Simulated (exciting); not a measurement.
# CaO (Lime): the Ca L₂,₃ edge from the Bethe–Salpeter equation, part 2 of 3

Wanted: the near-edge spectrum and the bound core excitons at the Ca L₂,₃ edge of CaO (Lime).

exciting sodium; X-ray absorption, core-level Bethe-Salpeter equation, exchange and statically screened direct term, Tamm-Dancoff, all-electron LAPW+lo LDA, spinor conduction states.

So far. Step 3 (A richer basis for the empty states): Against the first ground state the total energy moves by -15 meV an atom and the gap by -0.01 eV.

## 4. Screening, kernels and BSE for Ca atom 1

The absorber has 6 O at 2.41 Å (octahedral, site symmetry m-3m).

Contents of input.xml:

```
<input>
  <title>CaO</title>
  <structure speciespath="." autormt="false" epslat="1.0e-5">
    <crystal>
      <basevect>0.0000000000 4.5476259181 4.5476259181</basevect>
      <basevect>4.5476259181 0.0000000000 4.5476259181</basevect>
      <basevect>4.5476259181 4.5476259181 0.0000000000</basevect>
    </crystal>
    <species speciesfile="Ca.xml" rmt="2.464">
      <atom coord="0.0000000000 0.0000000000 0.0000000000"/>
    </species>
    <species speciesfile="O.xml" rmt="1.947">
      <atom coord="0.5000000000 0.5000000000 0.5000000000"/>
    </species>
  </structure>
  <groundstate do="skip" xctype="LDA_PW" ngridk="4 4 4" rgkmax="7" gmaxvr="14" nempty="8" swidth="0.001" maxscl="100" epsengy="1e-5">
    <spin spinorb="true"/>
  </groundstate>
  <xs xstype="BSE" ngridk="2 2 2" ngridq="2 2 2" vkloff="0.097 0.273 0.493" rgkmax="7" nempty="15" gqmax="4.5" lmaxapwwf="5" lmaxemat="3" broad="0.00919" tevout="true">
    <energywindow intv="11.563 12.654" points="356"/>
    <screening screentype="full" nempty="37"/>
    <BSE xas="true" xasspecies="1" xasatom="1" xasedge="L23" bsetype="singlet" nstlxas="1 22"/>
    <qpointset>
      <qpoint>0 0 0</qpoint>
    </qpointset>
    <plan>
      <doonly task="xsgeneigvec"/>
      <doonly task="writepmatxs"/>
      <doonly task="scrgeneigvec"/>
      <doonly task="scrwritepmat"/>
      <doonly task="screen"/>
      <doonly task="scrcoulint"/>
    </plan>
  </xs>
</input>
```

Contents of input.xml for the exchange start (cutoff and plan only):

```
  gqmax="5.5"
  <plan>
    <doonly task="exccoulint"/>
  </plan>
```

Contents of input.xml for the last start (plan only):

```
  <plan>
    <doonly task="bse"/>
  </plan>
```

The run is started by

```console
> OMP_NUM_THREADS=1 mpirun -n 8 exciting
> OMP_NUM_THREADS=1 mpirun -n 8 exciting
> OMP_NUM_THREADS=8 exciting
```

Numbers of over 12 decimals in the logs are rounded to 6 here.

Log:

```text
| EXCITING SODIUM started for task xsgeneigvec ( 301)                          =
One-shot GS runs for BSE calculations
One-shot GS runs for k+qmt/2 grids
Info(xsgeneigvec): Generating eigenvectors for Q-point      1
Info(xsgeneigvec): Generation of eigenvectors finished
| EXCITING SODIUM started for task writepmatxs ( 320)                          =
Info(writepmatxs): Momentum matrix elements finished
| EXCITING SODIUM started for task scrgeneigvec ( 401)                         =
One-shot GS runs for BSE calculations
One-shot GS runs for k+qmt/2 grids
Info(xsgeneigvec): Generating eigenvectors for Q-point      1
Using screening GS parameters.
Info(xsgeneigvec): Generation of eigenvectors finished
| EXCITING SODIUM started for task scrwritepmat ( 420)                         =
Info(writepmatxs): Momentum matrix elements finished
Info(scrwritepmat): Momentum matrix elements for screening finished
| EXCITING SODIUM started for task screen ( 430)                               =
Info(screenlauncher): Calculating screening for unshifted q-grid.
Info(screenlauncher): Number of q points:       3
Info(screenlauncher): lowest (partially)  unoccupied state:     17
Info(screenlauncher): highest (partially) occupied state  :     16
Info(screenlauncher): number of occupied states considered:   16
Info(screenlauncher): number of unoccupied states considered:   76
Warning(genparidxran): number of processors exceeds size of set
  parallelization type : q
  size of set	       :      3
  number of processors :      8
Info(screenlauncher): Starting loop over q-points
Info(screenlauncher): Screening for unshifted q-grid finished
Info(screenlauncher): Screening finished
| EXCITING SODIUM started for task scrcoulint ( 440)                           =
Info(scrcoulintlauncher): Setting up screened Coulomb interaction matrix W.
Info(scrcoulintlauncher): Using momentum transfer vectors from list :   1 to  1
Info(scrcoulintlauncher): Calculating screened Coulomb interaction matrix W
Info(scrcoulintlauncher): Momentum transfer list index: iqmt=  1
Info(scrcoulintlauncher): Momentum transfer: vqmtl=   0.000   0.000   0.000
Info(scrcoulintlauncher): Calculating RR block of W
Info(scrcoulint): Inspecting occupations...
Info(setranges_modxs): Number of non-reduced k-points:        8
Info(setranges_modxs): Number of states considered:       48
Info(setranges_modxs): Number of (partially) occupied states:       10
Info(setranges_modxs): Highest (partially) occupied states:       16
Info(setranges_modxs): Number of (partially) unoccupied states:       32
Info(setranges_modxs): Lowest (partially) unoccupied states:       17
Info(scrcoulint): Selecting transitions...
Info(select_transitions): Inspecting transitions in the  band interval:
  lowest occupied state:   5
  highest occupied state:  10
  lowest unoccupied state:  17
  highest unoccupied state:  38
  Opening gap with a scissor of:      0.000/H      0.000/eV
Info(select_transitions): Number of participating transitions:    1056
Info(scrcoulint): Size of file SCCLI will be about     0.009347 GB
Info(scrcoulint): Using q-grid
Info(scrcoulint): Number of reduced q-points:      3
Info(scrcoulint): Number of non-reduced q-points:      8
Warning(genparidxran): number of processors exceeds size of set
  parallelization type : q
  size of set	       :      3
  number of processors :      8
Info(scrcoulint): Calculating W(G1,G2,qr) fourier coefficients
Info(scrcoulint): Calculating W matrix elements
Info(scrcoulintlauncher): Screened coulomb interaction finished for iqmt=   1
| EXCITING SODIUM started for task exccoulint ( 441)                           =
Info(exccoulintlauncher): Setting up exchange interaction matrix V.
Info(exccoulintlauncher): Using momentum transfer vectors from list :   1 to  1
Info(exccoulintlauncher):Calculating exchange interaction matrix V
Info(exccoulintlauncher): Momentum transfer list index: iqmt=  1
Info(exccoulintlauncher): Momentum transfer: vqmtl=   0.000   0.000   0.000
Info(exccoulintlauncher): Calculating RR block of V
Info(exccoulint): Inspecting occupations...
Info(setranges_modxs): Number of non-reduced k-points:        8
Info(setranges_modxs): Number of states considered:       48
Info(setranges_modxs): Number of (partially) occupied states:       10
Info(setranges_modxs): Highest (partially) occupied states:       16
Info(setranges_modxs): Number of (partially) unoccupied states:       32
Info(setranges_modxs): Lowest (partially) unoccupied states:       17
Info(exccoulint): Selecting transitions...
Info(select_transitions): Inspecting transitions in the  band interval:
  lowest occupied state:   5
  highest occupied state:  10
  lowest unoccupied state:  17
  highest unoccupied state:  38
  Opening gap with a scissor of:      0.000/H      0.000/eV
Info(select_transitions): Number of participating transitions:    1056
Info(exccoulint): Size of file EXCLI will be about     0.009347 GB
Info(exccoulint): Generating plane wave matrix elements for momentum transfer iqmt=   1
  Timing (in seconds)	   :     686.419
Info(exccoulint): Generating V matrix elements
Info(exccoulint): Zeroing Coulomb potential at G+qmt index:  1
Info(exccoulintlauncher): Exchange interaction finished for iqmt=   1
| EXCITING SODIUM started for task bse ( 445)                                  =
Info(bselauncher): Init time:    0.335721
Info(bselauncher): Setting up and diagonalizing BSE Hamiltonian.
Info(bselauncher): Using momentum transfer vectors from list :   1 to  1
Info(bselauncher): Distributing qmt-points over   1 processes.
Info(bselauncher): BSE type: singlet
Info(bselauncher): Momentum transfer list index: iqmt=  1
Info(bselauncher): Momentum transfer: vqmtl=   0.000   0.000   0.000
Info(bse): Inspecting occupations...
Info(setranges_modxs): Number of non-reduced k-points:        8
Info(setranges_modxs): Number of states considered:       48
Info(setranges_modxs): Number of (partially) occupied states:       10
Info(setranges_modxs): Highest (partially) occupied states:       16
Info(setranges_modxs): Number of (partially) unoccupied states:       32
Info(setranges_modxs): Lowest (partially) unoccupied states:       17
Info(select_transitions): Inspecting transitions in the  band interval:
  lowest occupied state:   5
  highest occupied state:  10
  lowest unoccupied state:  17
  highest unoccupied state:  38
  Opening gap with a scissor of:      0.000/H      0.000/eV
Info(select_transitions): Number of participating transitions:    1056
Info(bse): Selecting transitions...
Info(bse):bsegap (eV):   327.533986
Info(bse): Assembling BSE matrix
  RR/RA blocks of global BSE-Hamiltonian:
  Size of the Hamiltonian:    1056
  Number of k-points:       8
  Distributing matrix to   1 processes
  Local matrix shape   1056 x  1056
Info(bse): max local RAM needed for BSE matrices ~     0.016617 GB
Info(setup_bse_block): Setting up RR part of hamiltonian
Info(setup_bse_block): Singlet spin state
Info(bse): Diagonalizing RR Hamiltonian (TDA)
Info(bse): Invoking Lapack routine ZHEEVR
      1056 eigen solutions found in the interval:
         i1=       1 i2=    1056
Info(bse): Writing excition energies and oscillator strengths to text file.
Info(makespectrum_dist): Making spectrum using formula for coupling with time reversed AR basis.
Info(makespectrum_dist): Using formalism for vanishing momentum transfer.
Info(writederived): Writing quantities derived from the macroscopic dielectric function.
Info(bselauncher): Spectrum finished for iqmt=  1
Info(bselauncher): All done for BSE type singlet
```

It took 12 min on 8 MPI ranks of Arm Neoverse V2, shared host.

WARNINGS.OUT says: Warning(modbse): BSE calculation of spin-unpolarized systems is experimental.

Wall time by task: xsgeneigvec 2.8 s, writepmatxs 1.9 s, scrgeneigvec 2.2 s, scrwritepmat 1.3 s, screen 7.9 s, scrcoulint 5.1 s, exccoulint 12 min, bse 1.2 s.

The Ca L₂,₃ spectrum of Ca atom 1 (energy from the Kohn–Sham onset, core level to the lowest empty state found on the meshes used, 326.65 eV; the ground-state mesh sets it, and the shifted mesh has its lowest transition 0.88 eV above it; Im ε scaled to the maximum of the singlet run; cut below the end of the band set):

| E (eV) | Im ε |
| --- | --- |
| -5.00 | 0.01 |
| -4.75 | 0.02 |
| -4.50 | 0.02 |
| -4.25 | 0.03 |
| -4.00 | 0.04 |
| -3.75 | 0.07 |
| -3.50 | 0.13 |
| -3.25 | 0.24 |
| -3.00 | 0.39 |
| -2.75 | 0.21 |
| -2.50 | 0.13 |
| -2.25 | 0.14 |
| -2.00 | 0.21 |
| -1.75 | 0.42 |
| -1.50 | 0.88 |
| -1.25 | 0.53 |
| -1.00 | 0.23 |
| -0.75 | 0.13 |
| -0.50 | 0.10 |
| -0.25 | 0.11 |
| 0.00 | 0.15 |
| 0.25 | 0.27 |
| 0.50 | 0.57 |
| 0.75 | 0.50 |
| 1.00 | 0.27 |
| 1.25 | 0.20 |
| 1.50 | 0.24 |
| 1.75 | 0.44 |
| 2.00 | 0.94 |
| 2.25 | 0.71 |
| 2.50 | 0.34 |
| 2.75 | 0.22 |
| 3.00 | 0.16 |
| 3.25 | 0.13 |
| 3.50 | 0.11 |
| 3.75 | 0.11 |
| 4.00 | 0.10 |
| 4.25 | 0.08 |
| 4.50 | 0.07 |
| 4.75 | 0.06 |
| 5.00 | 0.05 |
| 5.25 | 0.05 |
| 5.50 | 0.05 |
| 5.75 | 0.04 |
| 6.00 | 0.04 |
| 6.25 | 0.05 |
| 6.50 | 0.06 |
| 6.75 | 0.06 |
| 7.00 | 0.05 |
| 7.25 | 0.04 |
| 7.50 | 0.05 |
| 7.75 | 0.05 |
| 8.00 | 0.05 |
| 8.25 | 0.04 |
| 8.50 | 0.05 |
| 8.75 | 0.06 |
| 9.00 | 0.06 |
| 9.25 | 0.06 |
| 9.50 | 0.06 |
| 9.75 | 0.07 |
| 10.00 | 0.06 |
| 10.25 | 0.05 |
| 10.50 | 0.05 |
| 10.75 | 0.04 |
| 11.00 | 0.05 |
| 11.25 | 0.05 |
| 11.50 | 0.04 |
| 11.75 | 0.04 |
| 12.00 | 0.03 |
| 12.25 | 0.04 |
| 12.50 | 0.05 |
| 12.75 | 0.04 |
| 13.00 | 0.04 |
| 13.25 | 0.04 |
| 13.50 | 0.04 |
| 13.75 | 0.04 |
| 14.00 | 0.05 |
| 14.25 | 0.05 |
| 14.50 | 0.04 |
| 14.75 | 0.05 |
| 15.00 | 0.06 |
| 15.25 | 0.05 |
| 15.50 | 0.05 |
| 15.75 | 0.04 |
| 16.00 | 0.03 |
| 16.25 | 0.05 |
| 16.50 | 0.05 |
| 16.75 | 0.04 |
| 17.00 | 0.03 |
| 17.25 | 0.04 |
| 17.50 | 0.06 |

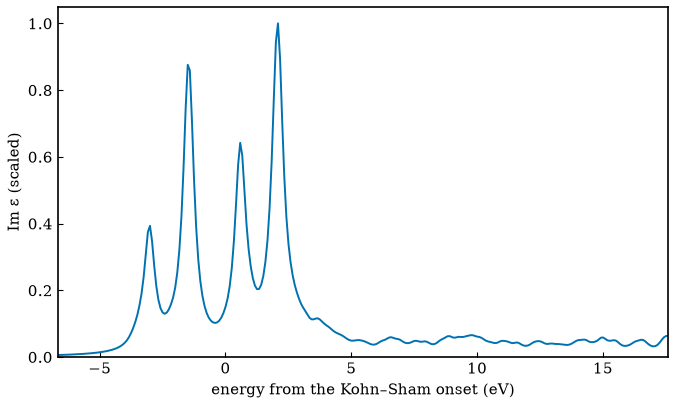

The Ca L₂,₃ edge of Ca atom 1.

Maxima (height): -3.0 eV (0.39), -1.5 eV (0.88), 0.6 eV (0.64) and 2.1 eV (1.00).

The Hamiltonian has 1056 rows. The lowest groups of eigenvalues and the brightest ones, on the scale above (the program counts from the shifted mesh's onset, 0.88 eV higher). Core spinors bring spin-forbidden partners, so dark means forbidden by spin or by symmetry, and the shifted mesh splits states that symmetry would keep together:

| energy (eV) | states within 10 meV | relative strength |
| --- | --- | --- |
| -3.734 | 1 | dark |
| -3.674 | 1 | 0.0096 |
| -3.641 | 2 | 0.030 |
| -3.560 | 4 | 1.5e-4 |
| -3.537 | 3 | 0.0026 |
| -3.520 | 1 | dark |
| -3.409 | 2 | 0.052 |
| -3.040 | 2 | 0.79 |
| -1.501 | 1 | 0.96 |
| -1.473 | 1 | 1.00 |
| -1.426 | 1 | 0.98 |
| 2.019 | 1 | 0.71 |
| 2.060 | 2 | 0.75 |
| 2.130 | 1 | 0.81 |

## 5. Independent particles

Edit input.xml of step 4 so:

```diff
@@ -21,3 +21,3 @@
     <screening screentype="full" nempty="37"/>
-    <BSE xas="true" xasspecies="1" xasatom="1" xasedge="L23" bsetype="singlet" nstlxas="1 22"/>
+    <BSE xas="true" xasspecies="1" xasatom="1" xasedge="L23" bsetype="IP" nstlxas="1 22"/>
     <qpointset>
@@ -26,8 +26,3 @@
     <plan>
-      <doonly task="xsgeneigvec"/>
-      <doonly task="writepmatxs"/>
-      <doonly task="scrgeneigvec"/>
-      <doonly task="scrwritepmat"/>
-      <doonly task="screen"/>
-      <doonly task="scrcoulint"/>
+      <doonly task="bse"/>
     </plan>
```

The run is started by

```console
> OMP_NUM_THREADS=8 exciting
```

Log:

```text
| EXCITING SODIUM started for task bse ( 445)                                  =
Info(bselauncher): Init time:    0.338573
Info(bselauncher): Setting up and diagonalizing BSE Hamiltonian.
Info(bselauncher): Using momentum transfer vectors from list :   1 to  1
Info(bselauncher): Distributing qmt-points over   1 processes.
Info(bselauncher): BSE type: IP
Info(bselauncher): Momentum transfer list index: iqmt=  1
Info(bselauncher): Momentum transfer: vqmtl=   0.000   0.000   0.000
Info(bse): Inspecting occupations...
Info(setranges_modxs): Number of non-reduced k-points:        8
[...]
highest unoccupied state:  38
  Opening gap with a scissor of:      0.000/H      0.000/eV
Info(select_transitions): Number of participating transitions:    1056
Info(bse): Selecting transitions...
Info(bse):bsegap (eV):   327.533986
Info(bse): IP requested, nothing much to do
Info(bse): Writing excition energies and oscillator strengths to text file.
Info(makespectrum_dist): Making spectrum using formula for coupling with time reversed AR basis.
Info(makespectrum_dist): Using formalism for vanishing momentum transfer.
Info(writederived): Writing quantities derived from the macroscopic dielectric function.
Info(bselauncher): Spectrum finished for iqmt=  1
Info(bselauncher): All done for BSE type IP
```

Elapsed: 1.5 s, on 8 threads.

Maxima (height): 4.0 eV (0.26), 5.1 eV (0.51), 6.3 eV (0.37), 8.7 eV (0.31) and 9.9 eV (0.19); 4 lower ones aren't listed. The spectrum differs from the singlet run by 109 % r.m.s. Moving the earlier curve by +6.6 eV leaves 56 %. The highest maximum lies at 5.1 eV (0.51), against 2.1 eV (1.00).

## 6. Exchange alone

Edit input.xml of step 5 so:

```diff
@@ -21,3 +21,3 @@
     <screening screentype="full" nempty="37"/>
-    <BSE xas="true" xasspecies="1" xasatom="1" xasedge="L23" bsetype="IP" nstlxas="1 22"/>
+    <BSE xas="true" xasspecies="1" xasatom="1" xasedge="L23" bsetype="RPA" nstlxas="1 22"/>
     <qpointset>
```

The run is started by

```console
> OMP_NUM_THREADS=8 exciting
```

Log:

```text
| EXCITING SODIUM started for task bse ( 445)                                  =
Info(bselauncher): Init time:    0.338589
Info(bselauncher): Setting up and diagonalizing BSE Hamiltonian.
Info(bselauncher): Using momentum transfer vectors from list :   1 to  1
Info(bselauncher): Distributing qmt-points over   1 processes.
Info(bselauncher): BSE type: RPA
Info(bselauncher): Momentum transfer list index: iqmt=  1
Info(bselauncher): Momentum transfer: vqmtl=   0.000   0.000   0.000
Info(bse): Inspecting occupations...
Info(setranges_modxs): Number of non-reduced k-points:        8
[...]
Info(setup_bse_block): Setting up RR part of hamiltonian
Info(setup_bse_block): Using RPA approximation
Info(bse): Diagonalizing RR Hamiltonian (TDA)
Info(bse): Invoking Lapack routine ZHEEVR
      1056 eigen solutions found in the interval:
         i1=       1 i2=    1056
Info(bse): Writing excition energies and oscillator strengths to text file.
Info(makespectrum_dist): Making spectrum using formula for coupling with time reversed AR basis.
Info(makespectrum_dist): Using formalism for vanishing momentum transfer.
Info(writederived): Writing quantities derived from the macroscopic dielectric function.
Info(bselauncher): Spectrum finished for iqmt=  1
Info(bselauncher): All done for BSE type RPA
```

Elapsed: 3 s, on 8 threads.

Maxima (height): 6.5 eV (0.28), 7.2 eV (0.26), 9.0 eV (0.29), 9.5 eV (0.29) and 10.2 eV (0.30); 9 lower ones aren't listed. Against the independent-particle run the r.m.s. difference is 53 %. The highest maximum lies at 10.2 eV (0.30), against 5.1 eV (0.51).

## 7. Direct term alone

Edit input.xml of step 6 so:

```diff
@@ -21,3 +21,3 @@
     <screening screentype="full" nempty="37"/>
-    <BSE xas="true" xasspecies="1" xasatom="1" xasedge="L23" bsetype="RPA" nstlxas="1 22"/>
+    <BSE xas="true" xasspecies="1" xasatom="1" xasedge="L23" bsetype="triplet" nstlxas="1 22"/>
     <qpointset>
```

The run is started by

```console
> OMP_NUM_THREADS=8 exciting
```

Log:

```text
| EXCITING SODIUM started for task bse ( 445)                                  =
Info(bselauncher): Init time:    0.335904
Info(bselauncher): Setting up and diagonalizing BSE Hamiltonian.
Info(bselauncher): Using momentum transfer vectors from list :   1 to  1
Info(bselauncher): Distributing qmt-points over   1 processes.
Info(bselauncher): BSE type: triplet
Info(bselauncher): Momentum transfer list index: iqmt=  1
Info(bselauncher): Momentum transfer: vqmtl=   0.000   0.000   0.000
Info(bse): Inspecting occupations...
[...]
Info(setup_bse_block): Setting up RR part of hamiltonian
Info(setup_bse_block): Triplet spin state
Info(bse): Diagonalizing RR Hamiltonian (TDA)
Info(bse): Invoking Lapack routine ZHEEVR
      1056 eigen solutions found in the interval:
         i1=       1 i2=    1056
Info(bse): Writing excition energies and oscillator strengths to text file.
Info(makespectrum_dist): Making spectrum using formula for coupling with time reversed AR basis.
Info(makespectrum_dist): Using formalism for vanishing momentum transfer.
Info(writederived): Writing quantities derived from the macroscopic dielectric function.
Info(bselauncher): Spectrum finished for iqmt=  1
Info(bselauncher): All done for BSE type triplet
```

Run time: 3 s. Hardware: 8 threads.

Maxima (height): -3.7 eV (1.26), -2.2 eV (0.85), 0.2 eV (0.56) and 1.6 eV (0.40). The spectrum differs from the singlet run by 111 % r.m.s. The highest maximum lies at -3.7 eV (1.26), against 2.1 eV (1.00).

(Continued in part 3 of 3.)

[Banner, clock and machine lines of the logs are left out without a mark of their own.]

[Logs are printed without paths, hosts, clocks, repeated set-up lines and the standing remarks that a program may print on its own settings, such as how far it seeks lower states.]

[Hosts, paths, dates, database ids (printed as entryN), source tags and the programs' standing remarks are cut or masked in the printed files.]
